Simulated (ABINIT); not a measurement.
# The band structure of MgO

MgO, hexagonal, space group P6₃mc (No. 186), with a = 3.308 Å and c = 4.983 Å. These bands were calculated in ABINIT with the PBEsol functional (a plane-wave cutoff of 1034 eV). Dots are the computed points. Zero is the top of the valence band.

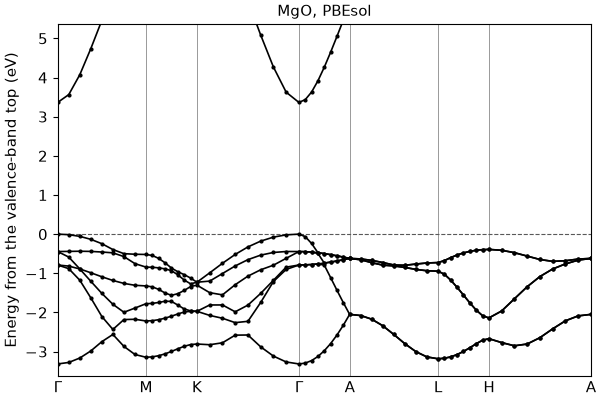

Both band edges lie at Γ on this path. The gap is 3.36 eV and direct on this path, to within 0.01 eV. The top valence bands (6 of them) reach down to −3.3 eV. Gaps from PBEsol tend to fall short of measured ones, often by a third or more. This is not the usual form of MgO, which has the space group Fm3̄m.

| point | highest filled (eV) | lowest empty (eV) | difference (eV) |
| --- | --- | --- | --- |
| Γ | 0.00 | 3.36 | 3.36 |
| M | −0.52 | 7.62 | 8.14 |
| K | −1.23 | 8.14 | 9.37 |
| A | −0.62 | 5.88 | 6.51 |
| L | −0.73 | 7.24 | 7.96 |
| H | −0.39 | 8.33 | 8.72 |

Some of these levels lie outside the frame of the plot.

Wall times in the study that this comes from, which may hold more runs than are used here (ABINIT, PBEsol, MgO, 4 atoms, cutoff 38 Ha), all on 4 MPI ranks of Arm Neoverse V2, shared host:

| run | k-mesh | wall time |
| --- | --- | --- |
| SCF | 6×6×4 | 16 s |
| bands | – | 18 s |

Each time is that of one step. Some steps read the files of earlier runs, which need not all be listed here.
